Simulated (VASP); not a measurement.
# Atoms in SnAs

SnAs, cubic, space group Fm3̄m (No. 225); a = 5.645 Å. Cell and atoms were relaxed with PBEsol with D3(BJ) dispersion in VASP.

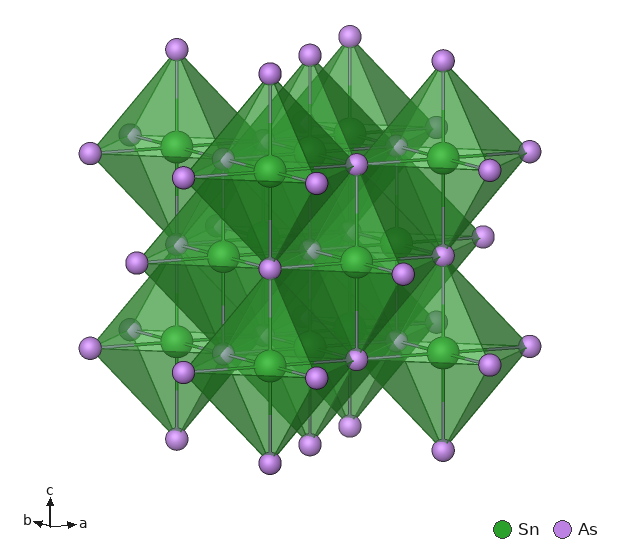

The Sn atoms sit inside the shaded polyhedra. The frame is the conventional cell. Atoms beyond the cell are drawn where they complete the neighbours of those inside.

Around each Sn lie six As, at the corners of a regular octahedron, 2.82 Å away. The SnAs₆ octahedra share edges and corners with one another. Each As is bound to six Sn. The bonds link all atoms into one three-dimensional net.

The conventional cell holds 4 formula units in 179.9 Å³, which makes a density of 7.15 g/cm³.

Measured cost: 90 s on 2 MPI ranks of AMD EPYC 7R43 (Zen 3), shared host (VASP, cell relaxation, PBEsol+D3(BJ), SnAs, 2 atoms, k-mesh 12×12×12, cutoff 450 eV).
